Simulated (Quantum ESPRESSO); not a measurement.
# The band structure of Tl

Tl (space group P6₃/mmc, No. 194); a = 3.509 Å and c = 11.266 Å. These bands were taken from a PBE calculation with spin–orbit coupling by Quantum ESPRESSO (a plane-wave cutoff of 844 eV and 12 × 12 × 4 k-points). Dots are the computed points. Zero is the Fermi level.

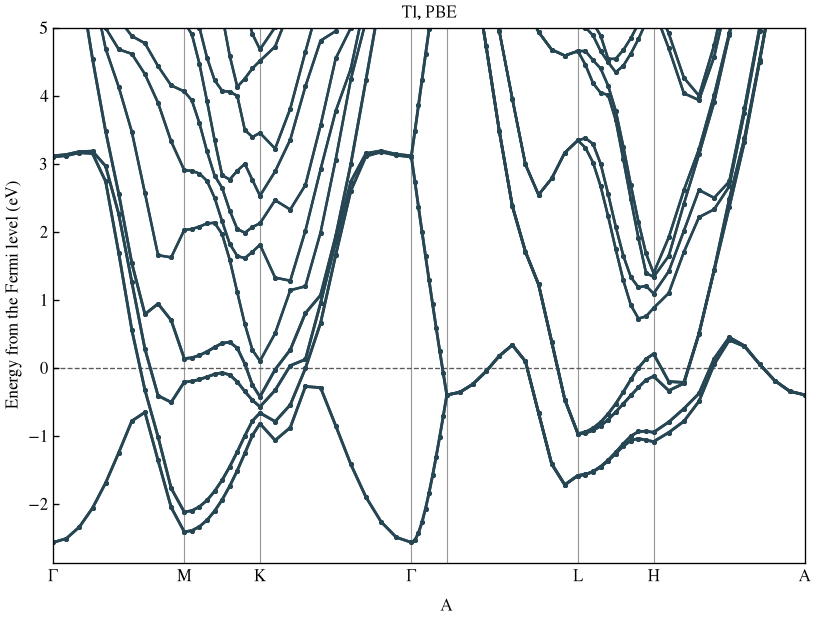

There is no gap: four bands pass through the Fermi level on the path, each holding both spins. The lowest of them runs from −2.57 eV at Γ to 0.40 eV between H and A (about 50 % of the way from H). Another, higher up, runs from −2.12 eV at M to 3.17 eV between Γ and K (about 20 % of the way from Γ). The run says nothing on whether this crystal structure is the stable one.

Wall times in the study that this comes from, which may hold more runs than are used here (Quantum ESPRESSO's pw.x, PBE, spin-orbit, Tl, 4 atoms, cutoff 843.6 eV), all on 4 MPI ranks of Arm Neoverse V2, shared host:

| run | k-mesh | wall time |
| --- | --- | --- |
| SCF | 12×12×4 | 3.5 min |
| bands at fixed density | – | 4.9 min |

Each time is that of one step. Some steps read the files of earlier runs, which need not all be listed here.

[This study's Quantum ESPRESSO runs used version 7.5.]
